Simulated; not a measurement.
Run report: Br, geometry relaxation (part 1 of 2)

Br (I4/mmm, 1 atom in the cell), computed with DFT LDA+D3(BJ), scalar-relativistic, plane waves, PAW, no spin polarisation.

The structure derives from a Materials Project entry. Figures and captions count atoms from 1; the log counts them from 0 in places.

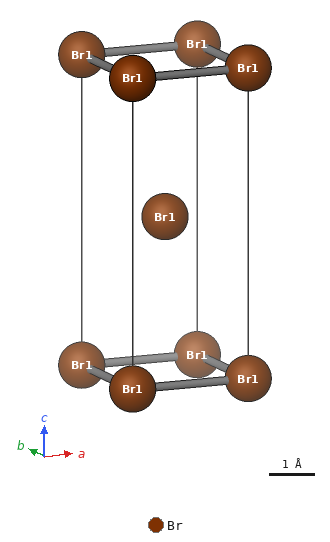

Fig. 1: The starting structure (ball-and-stick view of the cell 2 times as large as that of the calculation, set on its symmetry axes, seen slightly off an axis; atoms are numbered from 1 in the order of the input). Near neighbours in the crystal (not all of them lie inside the picture): Br has 4 Br at 2.85 Å.

### Input
```yaml
crystal:
  lattice:
    - [-1.423491705, 1.423491705, 3.57751737]
    - [1.423491705, -1.423491705, 3.57751737]
    - [1.423491705, 1.423491705, -3.57751737]
  atoms:
    - { symbol: Br, position: [0.0, 0.0, 0.0] }
basis:
  ecutwfc: 420
kpoints:
  mp_grid: { grid: [20, 20, 20] }
hamiltonian:
  xc: lda
  pseudopotentials: { kind: paw }
  dispersion: d3bj
scf:
  occupations: { method: gaussian, width: 0.1 }
output:
  forces: true
  stress: true
  eigenvalues: true
  write_density: true
  write_potential: true
  elf: true
  volumetric_format: npy
relax:
  adjacent_minimum: "off"
  f_tol: 0.005
  max_steps: 80
  cell: { stress_tol: 0.05 }
```

Machine: 1 thread of Arm Neoverse N1, 98 GiB of memory available, shared host.

Launched with:
```bash
dft run input.yaml --threads 1 --pin off --max-ram 2048MiB --backend cpu --events-out ev --progress --plain --runs-dir out
```

### The program's output
```
Warning: the engine holds no damping parameters fitted to this dispersion correction and functional, so the run takes those fitted to pbe (hamiltonian.dispersion, under Limitations)
Engine: dft, aarch64-unknown-linux-gnu
Pseudopotentials: kind: paw
Pseudopotential: Br, paw, valence charge 7, recommended cutoff 420 eV (normal), Br.paw
Functional definition: SPW92
  exchange = slater_x
  correlation = pw_c
Crystal: 1 atoms, lattice volume = 28.997 Å³
Basis set: ecut = 420 eV, 575 PW (Γ)
Bands: 8, of which v1, the nominal top of the filled ones, is band 4 counted from 1 (3 counted from 0)
Symmetry: 16 space group operations
Space group: I4/mmm (ITA 139), of the structure as read, at distance tolerance 3.1e-5 Å
k-points: 641 of 8000
Non-local potential: Br, projectors of the file, l = 0: 2, l = 1: 2, l = 2: 2
PAW form: soft (Blöchl's): semilocal exchange-correlation on the pseudo side does not see the compensation charge
PAW frozen core: Br, regenerated for the run's functional, and the local potential with it (the file was generated under x = pbe(κ = 0.804, μ = 0.2195149727645171), c = pbe(β = 0.06672455060314922))
PAW one-centre angular grid: Br, 110 points (default); XC on 64 Gauss nodes
Initial density: superposition of atomic densities (neutral atoms: chi_scale 0, normalization atom), corrected by the library's trained network
Initial wavefunctions: pseudopotential atomic-orbital guess
Functional: x = slater, c = lda
SCF iter   1: F=—  HF=-2693.956176 eV  |F-HF|=—  |Δ(HF+E_count)|=         —  Δρ=4.16e-3  dr2=2.55e-3  ethr=1.77e-3  ⟨swp⟩=7.4  Hψ=46213  notcnv=0
preconditioner: auto → none  [metal: Δε(μ)=0.005 eV  Ē_g=16.002 eV  σ=0.100 eV  W_gap=0.03  n_scr=2 (ndim 8)  ℏωp=18.2 eV  f_vac=0.000  D(μ)=0.75/eV (n_scr^D=2)  sad-step TF]
SCF iter   2: F=—  HF=-2693.955638 eV  |F-HF|=—  |Δ(HF+E_count)|=   5.37e-4  Δρ=2.52e-3  dr2=1.08e-3  ethr=3.64e-5  ⟨swp⟩=1.9  Hψ=11200  notcnv=0
SCF iter   3: F=—  HF=-2693.955543 eV  |F-HF|=—  |Δ(HF+E_count)|=   9.57e-5  Δρ=6.69e-4  dr2=1.29e-4  ethr=1.55e-5  ⟨swp⟩=2.0  Hψ=7009  notcnv=0
SCF iter   4: F=—  HF=-2693.955488 eV  |F-HF|=—  |Δ(HF+E_count)|=   5.51e-5  Δρ=2.29e-4  dr2=1.32e-5  ethr=1.85e-6  ⟨swp⟩=2.1  Hψ=7059  notcnv=0
SCF iter   5: F=—  HF=-2693.955486 eV  |F-HF|=—  |Δ(HF+E_count)|=   1.61e-6  Δρ=1.50e-4  dr2=6.25e-6  ethr=1.88e-7  ⟨swp⟩=2.0  Hψ=7097  notcnv=0
SCF iter   6: F=—  HF=-2693.955484 eV  |F-HF|=—  |Δ(HF+E_count)|=   2.37e-6  Δρ=6.78e-5  dr2=1.28e-6  ethr=8.93e-8  ⟨swp⟩=1.5  Hψ=5609  notcnv=0
SCF iter   7: F=-2693.955483 eV  HF=-2693.955483 eV  |F-HF|=2.75e-8  |Δ(HF+E_count)|=   5.80e-7  Δρ=1.16e-5  dr2=4.31e-8  ethr=1.43e-9  ⟨swp⟩=9.1  Hψ=34941  notcnv=0
SCF 1 converged in 7 iterations: F = -2693.955483 eV  dr2 = 4.31e-8
  greatest PAW one-centre occupation: 0.928 electrons in one spin orbital (limit 2), on the Br atom at site 0 (counted from 0), in its partial waves of l = 0
relax step   1: F+E_penalty+E_count = -2693.95548292 eV  Δ(F+E_penalty+E_count) = +0.000e0 eV  max|allowed force component| = 0.000e0 eV/Å  Δτ_max = 0.0000 Å  P = -4.155 GPa  Ω = 28.997 Å³  (7 SCF iters, dr2 threshold 1.00e-7 eV, accepted)
Crystal: 1 atoms, lattice volume = 25.633 Å³
Basis set: ecut = 420 eV, 527 PW (Γ)
Initial density: handed on by an earlier stage of this run
Initial wavefunctions: those handed on with the density
iter 1 solved again at ethr=2.69e-5 eV; its pass at ethr=3.10e-3 eV (dr2=1.88e-3 eV) is discarded
SCF iter   1: F=—  HF=-2694.003911 eV  |F-HF|=—  |Δ(HF+E_count)|=         —  Δρ=2.69e-3  dr2=1.88e-3  ethr=2.69e-5  ⟨swp⟩=2.4  Hψ=55174  notcnv=0
preconditioner: auto → none  [metal: Δε(μ)=0.012 eV  Ē_g=16.607 eV  σ=0.100 eV  W_gap=0.07  n_scr=2 (ndim 8)  ℏωp=19.4 eV  f_vac=0.000  D(μ)=0.59/eV (n_scr^D=2)]
SCF iter   2: F=—  HF=-2694.003156 eV  |F-HF|=—  |Δ(HF+E_count)|=   7.55e-4  Δρ=9.59e-4  dr2=1.95e-4  ethr=2.69e-5  ⟨swp⟩=2.0  Hψ=7285  notcnv=0
SCF iter   3: F=—  HF=-2694.003088 eV  |F-HF|=—  |Δ(HF+E_count)|=   6.82e-5  Δρ=1.86e-4  dr2=4.39e-6  ethr=2.79e-6  ⟨swp⟩=2.0  Hψ=7268  notcnv=0
SCF iter   4: F=—  HF=-2694.003087 eV  |F-HF|=—  |Δ(HF+E_count)|=   8.75e-7  Δρ=1.69e-5  dr2=3.36e-8  ethr=1.43e-9  ⟨swp⟩=10.3  Hψ=40807  notcnv=0
SCF iter   5: F=-2694.003087 eV  HF=-2694.003087 eV  |F-HF|=3.46e-11  |Δ(HF+E_count)|=   2.10e-9  Δρ=8.37e-7  dr2=8.71e-11  ethr=4.81e-10  ⟨swp⟩=7.0  Hψ=25630  notcnv=0
SCF 2 converged in 5 iterations: F = -2694.003087 eV  dr2 = 8.71e-11
  greatest PAW one-centre occupation: 0.929 electrons in one spin orbital (limit 2), on the Br atom at site 0 (counted from 0), in its partial waves of l = 0
relax step   2: F+E_penalty+E_count = -2694.00308735 eV  Δ(F+E_penalty+E_count) = -4.760e-2 eV  max|allowed force component| = 0.000e0 eV/Å  Δτ_max = 0.0000 Å  P = +0.314 GPa  Ω = 25.633 Å³  energy of the carried Pulay correction = +6.225e-4 eV  (5 SCF iters, dr2 threshold 1.00e-7 eV, accepted)
Crystal: 1 atoms, lattice volume = 24.436 Å³
Basis set: ecut = 420 eV, 479 PW (Γ)
iter 1 solved again at ethr=8.50e-6 eV; its pass at ethr=3.10e-3 eV (dr2=5.95e-4 eV) is discarded
SCF iter   1: F=—  HF=-2694.018225 eV  |F-HF|=—  |Δ(HF+E_count)|=         —  Δρ=1.94e-3  dr2=8.02e-4  ethr=8.50e-6  ⟨swp⟩=3.0  Hψ=56395  notcnv=0
eigensolver tolerance schedule calibrated: the retry pair's looser diagonalisation under-reported the residual by θ = 0.26 (0.10/decade); ethr = c·dr2/N_el runs at the constant in force after the calibration composes with the one it found (an armed cap, an earlier calibration), c = 9.8e-2
preconditioner: auto → none  [metal: Δε(μ)=0.010 eV  Ē_g=16.755 eV  σ=0.100 eV  W_gap=0.05  n_scr=2 (ndim 8)  ℏωp=19.9 eV  f_vac=0.000  D(μ)=0.57/eV (n_scr^D=2)]
SCF iter   2: F=—  HF=-2694.017902 eV  |F-HF|=—  |Δ(HF+E_count)|=   3.24e-4  Δρ=7.54e-4  dr2=8.36e-5  ethr=8.50e-6  ⟨swp⟩=2.1  Hψ=7316  notcnv=0
SCF iter   3: F=—  HF=-2694.017875 eV  |F-HF|=—  |Δ(HF+E_count)|=   2.67e-5  Δρ=1.37e-4  dr2=1.63e-6  ethr=1.17e-6  ⟨swp⟩=2.0  Hψ=7285  notcnv=0
SCF iter   4: F=-2694.017875 eV  HF=-2694.017875 eV  |F-HF|=2.06e-9  |Δ(HF+E_count)|=   2.50e-9  Δρ=1.78e-5  dr2=2.75e-8  ethr=1.40e-9  ⟨swp⟩=11.3  Hψ=39763  notcnv=0
SCF 3 converged in 4 iterations: F = -2694.017875 eV  dr2 = 2.75e-8
relax step   3: F+E_penalty+E_count = -2694.01787480 eV  Δ(F+E_penalty+E_count) = -1.479e-2 eV  max|allowed force component| = 0.000e0 eV/Å  Δτ_max = 0.0000 Å  P = +0.461 GPa  Ω = 24.436 Å³  energy of the carried Pulay correction = +8.307e-4 eV  (4 SCF iters, dr2 threshold 1.00e-7 eV, accepted)
Crystal: 1 atoms, lattice volume = 23.984 Å³
Basis set: ecut = 420 eV, 471 PW (Γ)
iter 1 solved again at ethr=5.98e-6 eV; its pass at ethr=3.10e-3 eV (dr2=4.19e-4 eV) is discarded
SCF iter   1: F=—  HF=-2694.019876 eV  |F-HF|=—  |Δ(HF+E_count)|=         —  Δρ=1.26e-3  dr2=3.57e-4  ethr=5.98e-6  ⟨swp⟩=2.5  Hψ=53787  notcnv=0
preconditioner: auto → none  [metal: Δε(μ)=0.013 eV  Ē_g=16.811 eV  σ=0.100 eV  W_gap=0.07  n_scr=2 (ndim 8)  ℏωp=20.1 eV  f_vac=0.000  D(μ)=0.56/eV (n_scr^D=2)]
SCF iter   2: F=—  HF=-2694.019727 eV  |F-HF|=—  |Δ(HF+E_count)|=   1.50e-4  Δρ=4.64e-4  dr2=3.15e-5  ethr=5.10e-6  ⟨swp⟩=2.0  Hψ=7230  notcnv=0
SCF iter   3: F=—  HF=-2694.019717 eV  |F-HF|=—  |Δ(HF+E_count)|=   9.47e-6  Δρ=9.41e-5  dr2=7.60e-7  ethr=4.49e-7  ⟨swp⟩=2.0  Hψ=7267  notcnv=0
SCF iter   4: F=-2694.019717 eV  HF=-2694.019717 eV  |F-HF|=1.36e-9  |Δ(HF+E_count)|=   3.85e-8  Δρ=1.01e-5  dr2=8.49e-9  ethr=1.43e-9  ⟨swp⟩=11.0  Hψ=38133  notcnv=0
SCF 4 converged in 4 iterations: F = -2694.019717 eV  dr2 = 8.49e-9
relax step   4: F+E_penalty+E_count = -2694.01971716 eV  Δ(F+E_penalty+E_count) = -1.842e-3 eV  max|allowed force component| = 0.000e0 eV/Å  Δτ_max = 0.0000 Å  P = +0.089 GPa  Ω = 23.984 Å³  energy of the carried Pulay correction = +9.044e-4 eV  (4 SCF iters, dr2 threshold 1.00e-7 eV, accepted)
Crystal: 1 atoms, lattice volume = 24.169 Å³
iter 1 solved again at ethr=2.16e-7 eV; its pass at ethr=3.10e-3 eV (dr2=1.51e-5 eV) is discarded
SCF iter   1: F=—  HF=-2694.019995 eV  |F-HF|=—  |Δ(HF+E_count)|=         —  Δρ=3.19e-4  dr2=2.10e-5  ethr=2.16e-7  ⟨swp⟩=3.2  Hψ=51665  notcnv=0
preconditioner: auto → none  [metal: Δε(μ)=0.023 eV  Ē_g=16.792 eV  σ=0.100 eV  W_gap=0.13  n_scr=2 (ndim 8)  ℏωp=20.0 eV  f_vac=0.000  D(μ)=0.57/eV (n_scr^D=2)]
SCF iter   2: F=—  HF=-2694.019987 eV  |F-HF|=—  |Δ(HF+E_count)|=   8.34e-6  Δρ=1.24e-4  dr2=2.27e-6  ethr=2.16e-7  ⟨swp⟩=2.1  Hψ=7282  notcnv=0
SCF iter   3: F=-2694.019986 eV  HF=-2694.019986 eV  |F-HF|=8.11e-10  |Δ(HF+E_count)|=   7.29e-7  Δρ=2.17e-5  dr2=4.23e-8  ethr=1.43e-9  ⟨swp⟩=8.6  Hψ=38521  notcnv=0
SCF 5 converged in 3 iterations: F = -2694.019986 eV  dr2 = 4.23e-8
relax step   5: F+E_penalty+E_count = -2694.01998602 eV  Δ(F+E_penalty+E_count) = -2.689e-4 eV  max|allowed force component| = 0.000e0 eV/Å  Δτ_max = 0.0000 Å  P = +0.013 GPa  Ω = 24.169 Å³  energy of the carried Pulay correction = +8.708e-4 eV  (3 SCF iters, dr2 threshold 1.00e-7 eV, accepted)
Initial wavefunctions: pseudopotential atomic-orbital guess (no wavefunctions were taken with the density)
iter 1 solved again at ethr=2.80e-6 eV; its pass at ethr=3.10e-3 eV (dr2=1.96e-4 eV) is discarded
SCF iter   1: F=—  HF=-2694.019148 eV  |F-HF|=—  |Δ(HF+E_count)|=         —  Δρ=1.70e-4  dr2=9.55e-7  ethr=2.80e-6  ⟨swp⟩=3.0  Hψ=59854  notcnv=0
eigensolver tolerance schedule: the retry pair's looser diagonalisation over-reported the residual by 204.46 of it (diagonalisation noise at 0.23 of the residual, at the tolerance the schedule requests for it); recorded, not acted on — ethr = c·dr2/N_el stays at c = 1.0e-1
preconditioner: auto → none  [metal: Δε(μ)=0.023 eV  Ē_g=16.790 eV  σ=0.100 eV  W_gap=0.13  n_scr=2 (ndim 8)  ℏωp=20.0 eV  f_vac=0.000  D(μ)=0.57/eV (n_scr^D=2)]
SCF iter   2: F=—  HF=-2694.019149 eV  |F-HF|=—  |Δ(HF+E_count)|=   9.77e-7  Δρ=8.60e-5  dr2=2.35e-7  ethr=1.36e-8  ⟨swp⟩=2.5  Hψ=7493  notcnv=0
SCF iter   3: F=—  HF=-2694.019149 eV  |F-HF|=—  |Δ(HF+E_count)|=   1.53e-7  Δρ=2.65e-6  dr2=1.28e-9  ethr=3.35e-9  ⟨swp⟩=1.3  Hψ=5605  notcnv=0
SCF iter   4: F=—  HF=-2694.019149 eV  |F-HF|=—  |Δ(HF+E_count)|=  2.92e-10  Δρ=9.66e-7  dr2=9.58e-11  ethr=1.82e-11  ⟨swp⟩=2.7  Hψ=8031  notcnv=0
SCF iter   5: F=—  HF=-2694.019149 eV  |F-HF|=—  |Δ(HF+E_count)|=  1.23e-11  Δρ=5.52e-7  dr2=4.52e-11  ethr=1.00e-12  ⟨swp⟩=7.5  Hψ=24170  notcnv=0
SCF iter   6: F=-2694.019149 eV  HF=-2694.019149 eV  |F-HF|=4.09e-12  |Δ(HF+E_count)|=  2.18e-11  Δρ=1.86e-7  dr2=4.95e-12  ethr=1.00e-12  ⟨swp⟩=5.0  Hψ=21271  notcnv=0
SCF 6 converged in 6 iterations: F = -2694.019149 eV  dr2 = 4.95e-12
relax step   6: F+E_penalty+E_count = -2694.01914945 eV  Δ(F+E_penalty+E_count) = +8.366e-4 eV  max|allowed force component| = 0.000e0 eV/Å  Δτ_max = 0.0000 Å  P = +0.008 GPa  Ω = 24.169 Å³  stress off target by 2.28e-2 GPa  SCF on the basis re-selected at this cell (its energy is not comparable with the rows above)  (6 SCF iters)
```

The LDA+D3(BJ) cell relaxation behind this took 2.1 min of wall time on one thread of Arm Neoverse N1. The machine was shared, and the program was a development build.
